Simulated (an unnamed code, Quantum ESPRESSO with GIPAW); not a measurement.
# 33S: structure against shift in 12 solids

All values are calculated: GIPAW with PBEsol, plane-wave PAW files from pslibrary 1.0.0 recipes, without spin-orbit coupling and without the macroscopic shape term, which differs by a few ppm between crystals (Quantum ESPRESSO with GIPAW, a patched development version); field gradients by the unnamed code, PAW set soft_2.

Some cells are computed entries of the Materials Project and may be hypothetical forms.

One S site from each crystal (a cation's neighbours lie within 1.2 to 1.3 times its shortest bond, with room for larger anions, an anion's are the cations that count it, and covalent partners count by their radii):

```
crystal  space group   surroundings  neighbours  mean bond (Å)  σ_iso (ppm)  span (ppm)  |C_Q| (MHz)
  Ag3SI        Pm-3m   bound to Ag6           6          2.445       1034.0         0.0         0.00
    CSO           Cm     bound to C           1          1.558        722.5       461.8        26.29
   KCSN         Ima2     bound to C           1          1.641        667.5       355.1        36.41
   SiS2        I-42d   bound to Si2           2          2.131        420.9       129.9        22.02
 CH4N2S       Pmc2_1     bound to C           1          1.704        406.7       242.8        35.53
 Na3PS4        I-43m  bound to PNa6           7          2.985        222.5       539.1        32.20
 K3SbS4        I-43m  bound to SbK6           7          3.327        221.4       445.2        33.61
 K2S2O7         C2/c            SO4           4          1.507        127.7       224.0        11.92
 K3SO4F        P-43m            SO4           4          1.495         98.4         0.0         0.00
  KSO2F       P2_1/m           SFO2           3          1.582       -169.4       335.3        34.46
```

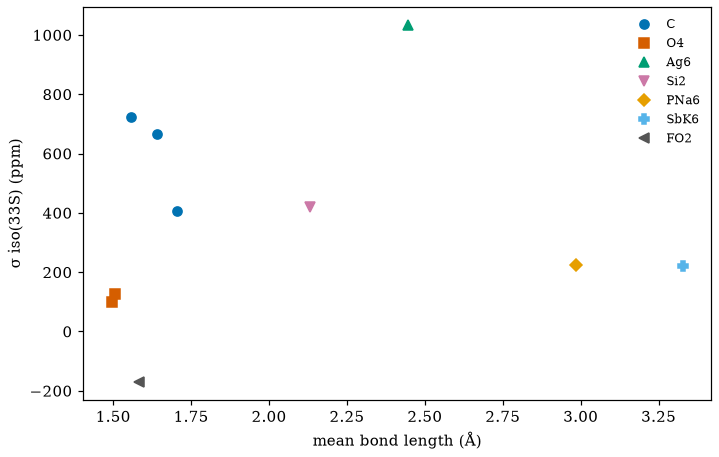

σ_iso against mean bond length, by kind of first shell.

Ranges by kind of site: C: 406.7 to 722.5 ppm (3 sites); O4: 98.4 to 127.7 ppm (2 sites).

Q: What do these two sites give?

```
crystal  space group  surroundings  neighbours  mean bond (Å)
 KNaSO4        P-3m1           SO4           4          1.494
 Na2SO4         Fddd           SO4           4          1.492
```

Calculated:

```
crystal  space group  surroundings  neighbours  mean bond (Å)  σ_iso (ppm)  span (ppm)  |C_Q| (MHz)
 KNaSO4        P-3m1           SO4           4          1.494        104.6        68.6         2.65
 Na2SO4         Fddd           SO4           4          1.492         96.2         5.5         0.53
```

KNaSO4 (P-3m1) lies inside the range of the 2 listed sites of the same kind. Na2SO4 (Fddd) lies 2.2 ppm outside the range of the 2 listed sites of the same kind.

Measured cost of this study's runs, whether or not they are used above (PBEsol), on shared hosts:

| program | run | formula | atoms | k-mesh | cutoff | hardware | runs | wall time |
| --- | --- | --- | --- | --- | --- | --- | --- | --- |
| unnamed code | SCF and fields at the nuclei | KNaSO4; H4CSN2 | 14 to 16 | 3×4×3 to 4×4×3 | 420 eV | 4 threads of Arm Neoverse V1 | 2 | 1.9 to 2.9 s each |
| unnamed code | SCF and fields at the nuclei | CSO; KCSN | 3 to 8 | 4×4×4 | 420 eV | 4 threads of AMD EPYC 9R45 (Zen 5) | 2 | 0.47 to 0.72 s each |
| unnamed code | SCF and fields at the nuclei | K3SbS4 | 8 | 7×7×7 | 420 eV | 4 threads of Arm Neoverse N1 | 1 | 5.8 s |
| unnamed code | SCF and fields at the nuclei | K2S2O7; Na2SO4 | 14 to 22 | 3×3×3 to 4×4×4 | 420 eV | 8 threads of Arm Neoverse V2 | 2 | 1.5 to 2.4 s each |
| unnamed code | SCF and fields at the nuclei | KSO2F | 10 | 4×3×3 | 420 eV | 4 threads of Intel Xeon Platinum 8375C at 2.90GHz (Ice Lake) | 1 | 1.3 s |
| unnamed code | SCF and fields at the nuclei | SiS2 | 6 | 6×6×6 | 420 eV | 2 threads of Arm Neoverse V2 | 1 | 4.7 s |
| unnamed code | SCF and fields at the nuclei | Ag3SI | 5 | 5×5×5 | 420 eV | 2 threads of Arm Neoverse N1 | 1 | 6.4 s |
| unnamed code | SCF and fields at the nuclei | K3SO4F | 9 | 3×3×3 | 420 eV | 4 threads of Arm Neoverse V2 | 1 | 0.98 s |
| unnamed code | SCF and fields at the nuclei | Na3PS4 | 8 | 6×6×6 | 420 eV | 4 threads of Intel Xeon Platinum 8488C (Sapphire Rapids) | 1 | 2 s |

Each time is that of one step. Some steps read the files of earlier runs, which need not all be listed here.

[Logs are printed without paths, hosts, clocks, repeated set-up lines and the standing remarks that a program may print on its own settings, such as how far it seeks lower states.]

[Hosts, paths, dates, database ids (printed as entryN), source tags and the programs' standing remarks are cut or masked in the printed files.]

[This study's Quantum ESPRESSO runs used a patched development version (8.0dev).]
